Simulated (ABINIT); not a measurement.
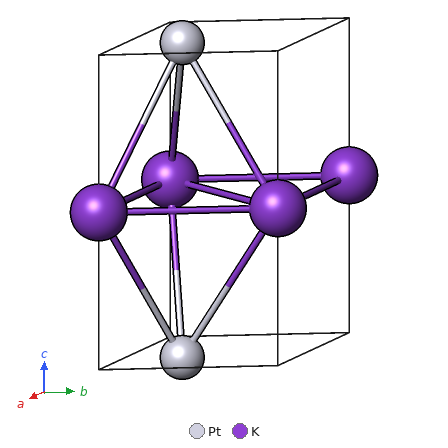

System: KPt, space group P-6m2 (No. 187). The picture shows the conventional cell.

Input of the run:
```
ndtset 7
getwfk -1
scalecart1 3*0.9795861087
scalecart2 3*0.9864848297
scalecart3 3*0.9932883884
scalecart4 3*1.0000000000
scalecart5 3*1.0066227096
scalecart6 3*1.0131594038
scalecart7 3*1.0196128224

pp_dirpath "./"
pseudos "Pt.GGA_PBE-JTH.xml, K.GGA_PBE-JTH.xml"

acell 3*1.0
rprim
     5.6707794988     0.0000000000     0.0000000000
    -2.8353897494     4.9110391052     0.0000000000
     0.0000000000     0.0000000000    10.1016783978
ntypat 2
znucl 78 19
natom 2
typat 1 2
xred
     0.6666666667     0.3333333333     0.0000000000
     0.0000000000     0.0000000000     0.5000000000

ecut 16.0
pawecutdg 32.0
pawxcdev 0

kptopt 1
ngkpt 10 10 5
nshiftk 1
shiftk 0.0 0.0 0.0

ixc 11

nband 14
occopt 3
tsmear 0.00183747

nstep 100
tolvrs 1.0e-9

iomode 3
prtwf 1
prtden 0
prteig 0
prtebands 0
enunit 1
```

Run as:
```bash
abinit run.abi > log 2>&1
```

How it was computed, with ABINIT 10.8.3: plane-wave DFT, no spin polarisation; energies at scaled volumes of the given cell, shape and fractions fixed, counted from the fit's minimum, third-order Birch-Murnaghan fit. Level: PBE.

k mesh 10×10×5; occupations Fermi–Dirac; smearing width 0.05 eV; potentials JTH PAW PBE v2.0; wave cutoff 435.4 eV; program settings ecut fine grid 870.764 eV.

Describe the result: the energy against volume. The volume takes the values 19.59, 20.01, 20.43, 20.84, 21.26, 21.68, 22.09 Å³/atom.

A third-order Birch–Murnaghan fit gives V0 = 21.05 Å³/atom, B0 = 60.2 GPa and B′ = 5.3. The energy is 22.03 meV/atom at volume 19.59 Å³/atom and 8.78 meV/atom at 22.09 Å³/atom; the lowest computed point is at volume 20.84 Å³/atom (0.39 meV/atom), in a single well.

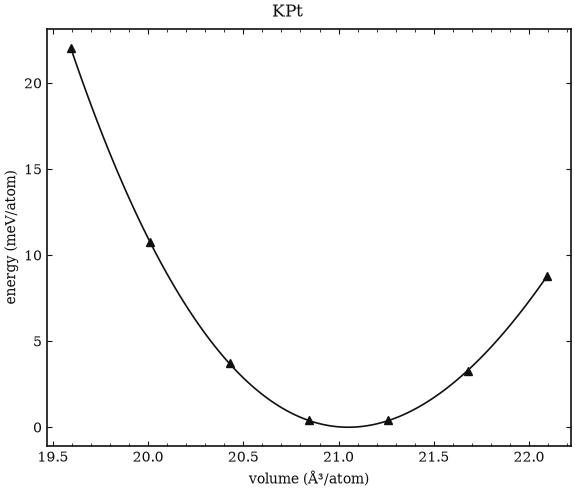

Caveats: pressures at fixed basis lie under the slope of the energies; spin-orbit coupling left out, heavy elements; shape and atomic fractions are frozen while scaling, which makes layered, chain and framework solids too stiff.

Run time: the PBE equation of state behind this (2 atoms in its input) took 2.5 min of wall time on one thread of Arm Neoverse V2. The host was shared with other jobs.
